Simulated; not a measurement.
# Angle-resolved view of monolayer GaS, part 3 of 3

Wanted: the bands by layer, the work function or ionisation potential, and valence spectra of monolayer GaS.

DFT, PBE, plane-wave PAW, default files, scalar-relativistic (the session's first sound run).

So far, gap on the k-mesh (eV): step 2 (the crystal that the slab is cut from) 1.58.

## Step 4: Layer-resolved bands, DOS and potential (continued)

Simulated valence spectra by photon energy, shown to 13 eV, since a deeper line would dwarf them at some energies; the 100 % can be that line's tail at the edge; this run's widths, added to any smearing of the DOS itself: Gaussian 0.6 eV, Lorentzian 0.1 eV plus 0.08 an eV of depth. Intensity against binding energy, zero at the valence-band maximum; values in % of the maximum within 13 eV:

```
binding energy (eV)  100 eV  1486.7 eV  8047.8 eV  9251.7 eV
                  0    9.24       7.46       15.2       15.3
                  2    32.7       23.1       33.4       32.3
                  4    8.45       8.78       23.9       24.5
                  6    10.7       17.2       75.6       79.6
                  8    4.42       4.90       8.53       8.64
                 10    9.68       10.8       15.5       15.3
                 12    43.9       54.1       99.1       98.9
```

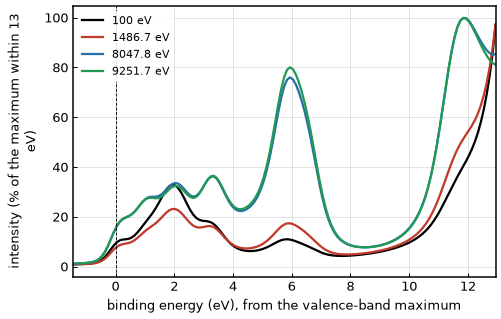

Intensity, plotted against binding energy.

Maxima picked by a test of local sharpness, so broad peaks and shoulders can be missing; peaks within 0.45 eV of a curve's cut are left out. Valence peaks, by row:

```
photon energy (eV)  binding energy (eV)  height (% of the maximum within 13 eV)  main shell  its share (%)
               100                14.02                                   280.6       Ga 3d          98.89
               100                5.817                                      11        S 3p          58.41
               100                1.967                                   32.94        S 3p          91.91
              1487                14.02                                   262.5       Ga 3d          97.27
              1487                5.917                                   17.42       Ga 4s          44.08
              1487                3.167                                   16.31        S 3p          51.47
              1487                1.967                                   23.21        S 3p          71.46
              8048                14.02                                   127.4       Ga 3d          77.77
              8048                11.87                                     100        S 3s          76.57
              8048                5.917                                   76.01       Ga 4s          75.78
              8048                3.317                                   36.35       Ga 4s          41.48
              8048                2.067                                    33.6        S 3p          40.06
              9252                14.02                                   111.1       Ga 3d          73.91
              9252                11.87                                     100        S 3s          77.94
              9252                5.967                                   80.09       Ga 4s          77.72
              9252                3.317                                   36.59       Ga 4s          44.34
              9252                2.067                                   32.45        S 3p          37.05
```

From the valence-band maximum. The planar mean, electrostatic potential by z:

```
z (Å)  planar mean, electrostatic potential (eV)
    0                                       6.27
    1                                       6.27
    2                                       6.27
    3                                       6.27
    4                                       6.27
    5                                       6.25
    6                                       5.87
    7                                      -1.48
    8                                      -7.42
    9                                      -2.86
   10                                       2.44
   11                                      -4.48
   12                                      -6.57
   13                                       3.26
   14                                       6.13
   15                                       6.26
   16                                       6.27
   17                                       6.27
   18                                       6.27
   19                                       6.27
```

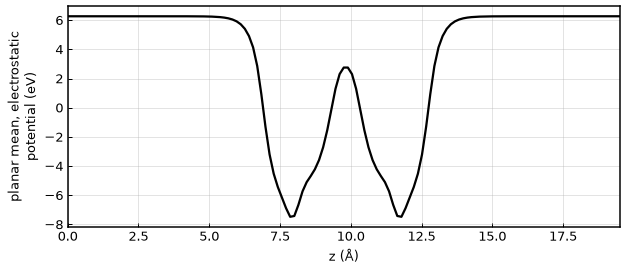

Planar mean, electrostatic potential, plotted against z.

The intensity has structure finer than the step of the table below, so its rows give means over 2 eV, whole bins alone (the curve runs from -16.2 to 1.46 eV). Peaks (eV: height): S K-beta -1.9: 100.0; S K-beta, E along x -1.9: 85.3; S K-beta, E along y -1.9: 85.3; S K-beta, E along z -1.9: 129; S L2,3 -11.7: 99.9, -5.8: 16.8.

Shapes are the site's partial DOS without matrix elements, which overweights lines from ligand s bands. The intensity by emission energy less the core level's binding energy, zero at the valence-band maximum; means over each step; 7 of 10 lines; values in % of the unpolarised maximum:

```
emission energy less the core level's binding energy (eV)  S K-beta  S K-beta, E along x  S K-beta, E along y  S K-beta, E along z  S L2,3  Ga K-beta valence  Ga K-beta valence, E along x
                                                      -14      1.38                 1.39                 1.39                 1.37    28.2               19.1                          20.5
                                                      -12      1.37                 1.47                 1.47                 1.15    76.8               33.0                          37.8
                                                      -10      1.37                 1.54                 1.54                 1.03    15.7               18.7                          20.6
                                                       -8      4.12                 5.15                 5.15                 2.06    3.56               16.3                          13.5
                                                       -6      19.1                 24.5                 24.5                 8.42    10.2               36.0                          24.1
                                                       -4      33.5                 35.2                 35.2                 30.2    7.35               65.7                          60.8
                                                       -2      80.9                 73.5                 73.5                 95.8    5.47               95.4                          88.9
                                                        0      28.9                 19.6                 19.6                 47.4    1.22               50.7                          30.9
```

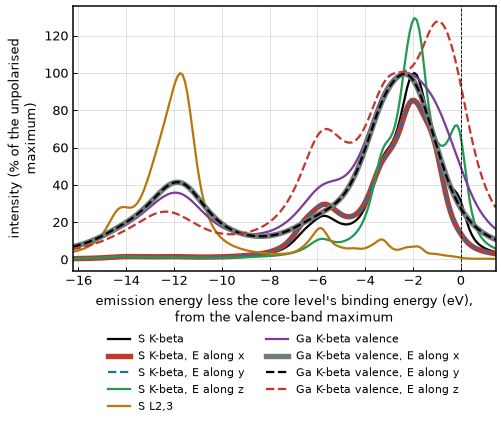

Intensity, plotted against emission energy less the core level's binding energy.

Sums over each group's atoms; left-over states aren't shared out by site. Site centres, by row:

```
       group  element  shell  occupied states  centre of occupied part (eV)  centre up to the window's top (eV)
     layer 1        S     3s            1.643                        -11.17                              -9.204
     layer 1        S     3p            4.447                        -2.726                              -1.381
     layer 2       Ga     4s            1.117                        -6.219                              -2.394
     layer 2       Ga     4p             1.73                        -4.852                              0.4734
     layer 2       Ga     3d            9.988                        -13.95                              -13.94
     layer 3       Ga     4s            1.117                        -6.219                              -2.394
     layer 3       Ga     4p             1.73                        -4.852                              0.4734
     layer 3       Ga     3d            9.988                        -13.95                              -13.94
other layers        S     3s            1.643                        -11.17                              -9.204
other layers        S     3p            4.447                        -2.726                              -1.381
```

Shapes are the site's partial DOS without matrix elements, which overweights lines from ligand s bands. Emission peaks, by row:

```
                        line  energy (eV)  height (%)
                    S K-beta       -5.717       23.44
                    S K-beta       -1.967         100
         S K-beta, E along x       -5.667       29.65
         S K-beta, E along x       -2.017       85.41
         S K-beta, E along y       -5.667       29.65
         S K-beta, E along y       -2.017       85.41
         S K-beta, E along z       -5.817        11.1
         S K-beta, E along z       -1.917       129.6
         S K-beta, E along z      -0.1668       72.21
                      S L2,3       -14.12       28.17
                      S L2,3       -11.72         100
                      S L2,3       -5.867       16.93
                      S L2,3       -3.317       10.85
                      S L2,3       -1.867       7.056
           Ga K-beta valence       -11.97       35.82
           Ga K-beta valence       -2.317         100
Ga K-beta valence, E along x       -11.87       41.47
Ga K-beta valence, E along x       -2.367       99.53
Ga K-beta valence, E along y       -11.87       41.47
Ga K-beta valence, E along y       -2.367       99.53
Ga K-beta valence, E along z       -12.37       25.66
Ga K-beta valence, E along z       -5.617          70
Ga K-beta valence, E along z      -0.9668       127.8
                    Ga L3-N1       -12.42       20.38
                    Ga L3-N1       -6.017         100
                    Ga L3-N1      -0.9668       22.04
```

The spectra weight each projected shell by its atomic cross section (Dirac–Hartree–Slater) and angular factor, for linear light with the analyser at 54.7° from the polarisation. Broadening, on top of any smearing of the DOS itself: a Gaussian of 0.6 eV and a Lorentzian of 0.1 eV plus 0.08 times the binding energy (full widths), Fermi edge at 300 K. Each atom is damped by exp[−depth/(λ cos θ)], θ = 75° from the normal, λ from the universal curve. Curves are cut 10 eV under the photon energy, above any shell that the free atom's threshold puts out of reach, or at the lower edge of the window: 16.3 eV at 100 eV, 16.3 eV at 1486.7 eV, 16.3 eV at 8047.8 eV and 16.3 eV at 9251.7 eV. Dipole terms alone, which is rough above 3 keV; no background, satellites or final-state effects.

Share of each shell in the spectrum's area (%), by photon energy:

```
shell  100 eV  1486.7 eV  8047.8 eV  9251.7 eV
 S 3s     3.9        9.2       34.5       36.3
 S 3p    11.7        6.5        5.3        4.9
Ga 4s     0.4        3.5       25.6       28.5
Ga 4p     0.2        2.0        4.7        4.7
Ga 3d    83.8       78.7       29.9       25.6
```

Regions along c: top from 11.0 to 16.2 Å, middle from 8.7 to 11.0 Å. The top region's edge passes close to a layer, so the weights are only a guide.

States with weight above 0.08 nearest the zero at K of the zone, within the window kept, -6.7 to 5.7 eV (levels that the program groups as degenerate share a row):

```
E (eV)  weight, total  weight, top  weight, middle
 -6.55           1.00         0.34            0.31
 -5.67           1.00         0.45            0.09
 -4.12           1.00         0.42            0.16
 -3.73           1.00         0.46            0.08
 -2.18           1.00         0.38            0.23
 -1.55           1.00         0.44            0.12
 -1.35           1.00         0.22            0.56
  2.75           1.00         0.21            0.57
  3.89           1.00         0.34            0.31
  5.00           1.00         0.20            0.60
```

States with weight above 0.08 nearest the zero at Γ of the zone, within the window kept, -6.7 to 5.7 eV (levels that the program groups as degenerate share a row):

```
E (eV)  weight, total  weight, top  weight, middle
 -6.01           1.00         0.20            0.60
 -3.29           1.00         0.40            0.19
 -0.82           2.00         0.94            0.11
 -0.72           2.00         0.96            0.08
 -0.11           1.00         0.36            0.27
  2.60           1.00         0.43            0.14
  3.67           1.00         0.44            0.12
  5.39           2.00         0.62            0.74
```

States with weight above 0.08 nearest the zero at M of the zone, within the window kept, -6.7 to 5.7 eV (levels that the program groups as degenerate share a row):

```
E (eV)  weight, total  weight, top  weight, middle
 -5.93           1.00         0.45            0.10
 -3.04           1.00         0.31            0.38
 -2.11           1.00         0.45            0.10
 -1.89           1.00         0.47            0.06
 -1.82           1.00         0.43            0.13
 -1.20           1.00         0.27            0.45
  2.54           1.00         0.30            0.40
  2.79           1.00         0.40            0.19
  4.64           1.00         0.37            0.26
  4.86           1.00         0.36            0.28
```

The largest force component on a free atom is 0.081 eV/Å. The relaxation held a dispersion term that this run leaves out, so the two needn't agree; the term doesn't enter the levels.

## Step 5: With spin–orbit coupling

This step: DFT, PBE, plane-wave PAW, default files, with spin-orbit coupling.

Spin–orbit coupling splits and shifts levels of heavy atoms, so the bands are solved again with spinors.

File input.yaml:

```yaml
crystal:
  lattice:
    - [3.5920749661, 0.0, 0.0]
    - [-1.7960374831, 3.110828173, 0.0]
    - [0.0, 0.0, 19.65]
  atoms:
    - { symbol: S, position: [0.6666666667, 0.3333333333, 0.6179130351] }
    - { symbol: Ga, position: [0.3333333333, 0.6666666667, 0.5623405004] }
    - { symbol: Ga, position: [0.3333333333, 0.6666666667, 0.4376594996] }
    - { symbol: S, position: [0.6666666667, 0.3333333333, 0.3820869649] }
kpoints:
  mp_grid: { grid: [12, 12, 1] }
  band_path:
    path:
      - [0.3333333333333, 0.3333333333333, 0.0]
      - [0.0, 0.0, 0.0]
      - [0.5, 0.0, 0.0]
      - [0.3333333333333, 0.3333333333333, 0.0]
    npoints: 20
scf:
  occupations: { method: fermi_dirac, width: 0.02 }
  n_extra_bands: 16
hamiltonian:
  xc: pbe
  pseudopotentials: { kind: paw_fr }
output:
  forces: true
  write_potential: true
  volumetric_format: []
  fatbands: true
magnetization:
  noncollinear: true
  spin_orbit: true
```

On the command line:

```bash
$ dft run input.yaml --threads 2 --pin off --max-ram 4096MiB --backend cpu --events-out ev --progress --plain --runs-dir out
```

Numbers of over 12 decimals in the logs are rounded to 6 here.

The log of the run:

```text
[...]
non-collinear run that drives no moment, with spin-orbit: no starting moment large enough to seed its density (crystal.atoms[].spin), no starting occupations that ask for one, no magnetisation constraint and no magnetic field, so the semilocal B_xc is pinned to zero
Crystal: 4 atoms, lattice volume = 219.576 Å³
Basis set: ecut = 420 eV, 4193 PW (Γ), exchange–correlation on 50×50×270 points (8 copies of the dense FFT grid, shifted against one another)
Bands: 54, of which v1, the nominal top of the filled ones, is band 38 counted from 1 (37 counted from 0)
Symmetry: 12 space group operations + 12 with time reversal
[...]
k-points: 19 of 144 (time reversal used)
Projection manifold: j_resolved (fully-relativistic pseudo-atomic orbitals)
[...]
SCF iter   1: F=—  HF=-9373.445483 eV  |F-HF|=—  |Δ(HF+E_count)|=         —  Δρ=2.64e-2  dr2=1.90e0  dr2_m=0.00e0 (ungated)  ethr=3.10e-3  |M|=0.00e0 ∫|m|=0.00e0 μB  |m|>n=0.0e0 m-floor=0.0e0 τ_xc=0.0e0  β_m=0.30  ⟨swp⟩=8.3  Hψ=5697  notcnv=0  defer=45
[...]
spin=Noncollinear: Resta preconditioning applied to the charge; magnetization (m_x, m_y, m_z) channels mix plain (no charge-response kernel on spin).
SCF iter   2: F=—  HF=-9373.058757 eV  |F-HF|=—  |Δ(HF+E_count)|=   3.87e-1  Δρ=1.69e-2  dr2=5.53e-1  dr2_m=0.00e0 (ungated)  ethr=3.10e-3  |M|=0.00e0 ∫|m|=0.00e0 μB  |m|>n=0.0e0 m-floor=0.0e0 τ_xc=0.0e0  β_m=0.45  ⟨swp⟩=2.6  Hψ=1527  notcnv=0  defer=220
[...]
SCF iter   9: F=-9372.957223 eV  HF=-9372.957223 eV  |F-HF|=2.36e-9  |Δ(HF+E_count)|=   2.72e-7  Δρ=7.98e-7  dr2=1.90e-9  dr2_m=0.00e0 (ungated)  ethr=2.63e-10  |M|=0.00e0 ∫|m|=0.00e0 μB  |m|>n=0.0e0 m-floor=0.0e0 τ_xc=0.0e0  ⟨swp⟩=21.3  Hψ=9779  notcnv=0
SCF 1 converged in 9 iterations: F = -9372.957223 eV  dr2 = 1.90e-9
[...]
SCF converged after 9 iterations
Magnetization: |M| = 0.0000 μB,  M = (+0.0000, +0.0000, +0.0000) μB
Absolute magnetization: 0.0000 μB (∫|m|)
  site 0: m = (+0.0000, +0.0000, +0.0000) μB, |m| = 0.0000 μB  (R = 0.97 Å)
  site 1: m = (+0.0000, +0.0000, +0.0000) μB, |m| = 0.0000 μB  (R = 0.97 Å)
  site 2: m = (+0.0000, +0.0000, +0.0000) μB, |m| = 0.0000 μB  (R = 0.97 Å)
  site 3: m = (+0.0000, +0.0000, +0.0000) μB, |m| = 0.0000 μB  (R = 0.97 Å)
Free energy (F): -9372.957223 eV
[...]
Internal energy: -9372.957223 eV  (E = F + TS)
E sigma→0 (E₀):  -9372.957223 eV
Fermi energy:    -0.314584 eV
[...]
--- Forces (eV/Å), atoms counted from 1 ---
  atom   1  S      0.00000000     0.00000000     0.07989161
  atom   2  Ga    -0.00000000    -0.00000000     0.05388233
  atom   3  Ga    -0.00000000    -0.00000000    -0.05388233
  atom   4  S      0.00000000     0.00000000    -0.07989161
  max |Σ_I F_I| component: 1.39e-17 eV/Å
--- Band table (eV; the first three rows and the last of 19) ---
  k-point 0: bands = [... 34 lower, -2.2831, -2.2831, -1.7024, -1.7024, 1.0038, 1.0038, 2.0721, 2.0721, ... 12 higher]
  k-point 1: bands = [... 34 lower, -2.4164, -2.4164, -1.6353, -1.6353, 1.4021, 1.4021, 2.4520, 2.4520, ... 12 higher]
  k-point 2: bands = [... 34 lower, -2.6693, -2.6693, -1.6004, -1.6004, 1.9497, 1.9497, 2.3105, 2.3105, ... 12 higher]
  k-point 18: bands = [... 34 lower, -3.1564, -3.1420, -2.9612, -2.9413, 1.1403, 1.1605, 2.2818, 2.3087, ... 12 higher]
```

It took 3.1 min on 2 threads of Arm Neoverse V1, shared host; peak memory 1.1 GiB; 6.3 min of CPU time.

This step gave:

```
free energy                      : -9372.9572 eV
Fermi energy                     : -0.3146 eV
gap on the k-mesh                : 2.537 eV
gap on the path                  : 2.534 eV
least direct gap on the path     : 2.706 eV
valence top on path              : 0.0026 eV
ionisation potential, upper face : 6.264 eV
ionisation potential, lower face : 6.264 eV
```

The electronic bands at the labelled points (eV, zero at the valence-band maximum; v1 is the highest filled band, c1 the lowest empty one):

```
point     v4     v3     v2     v1    c1    c2    c3    c4
    K  -1.56  -1.55  -1.36  -1.34  2.74  2.76  3.88  3.90
    Γ  -0.69  -0.69  -0.11  -0.11  2.60  2.60  3.67  3.67
    M  -1.82  -1.82  -1.20  -1.20  2.54  2.54  2.79  2.79
    K  -1.56  -1.55  -1.36  -1.34  2.74  2.76  3.88  3.90
```

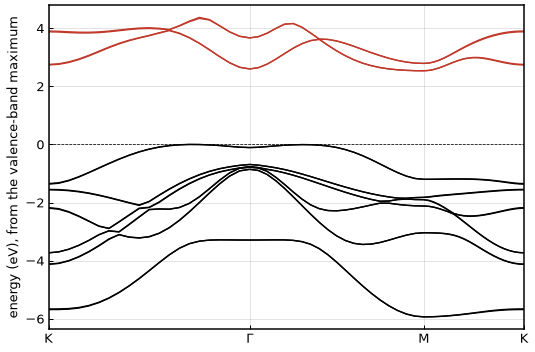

Electronic bands along the path; lines of filled and empty bands in two colours.

The two runs compared:

```
                                                                quantity  this run  base run  difference
                                   ionisation potential, upper face (eV)    6.2638    6.2664    -0.00260
upper vacuum level less the lowest empty level (Kohn–Sham affinity) (eV)    3.7269    3.7271     -2.0e-4
                                                  gap on the k-mesh (eV)    2.5370    2.5393    -0.00232
```

The path shows an indirect gap of 2.53 eV (valence top between K and Γ, conduction bottom at M). The least direct gap is 2.71 eV.

## Step 6: Outcome

```
ionisation potential          : 6.27 eV
electron affinity (Kohn–Sham) : 3.73 eV
```

**Reading.** The valence top of monolayer GaS lies 6.27 eV below the vacuum and the lowest empty level 3.73 eV without spin–orbit coupling (6.26 and 3.73 eV with it). The gap on the path is indirect, from a point between K and Γ to M; with spin–orbit coupling it is indirect, from a point between K and Γ to M, 2.53 eV. The scalar-relativistic gap is 0.96 eV wider than in the crystal as given, the usual direction, since the bands that disperse along the stacking narrow in few sheets; relaxation of the sheet may add to it. In the main run, from 1486.7 eV towards hard X-rays the S 3s share grows by 27 points, as its cross section falls more slowly with photon energy than those of the shells it gains on. With spin-orbit coupling on, the ionisation potential stays within 0.02 eV. Semilocal functionals put filled localised shells such as Ga 3d too near the top of the filled states. The affinity uses the Kohn–Sham gap, which is too small, so the true affinity is lower and the true ionisation potential usually higher.

[Logs are printed without paths, hosts, clocks, repeated set-up lines and the standing remarks that a program may print on its own settings, such as how far it seeks lower states.]

[Hosts, paths, dates, database ids (printed as entryN), source tags and the programs' standing remarks are cut or masked in the printed files.]

[Maps of the electrostatic potential energy from the program leave out the sawtooth potential of an applied field or a dipole correction, so their vacuum need not be flat; work functions include it.]
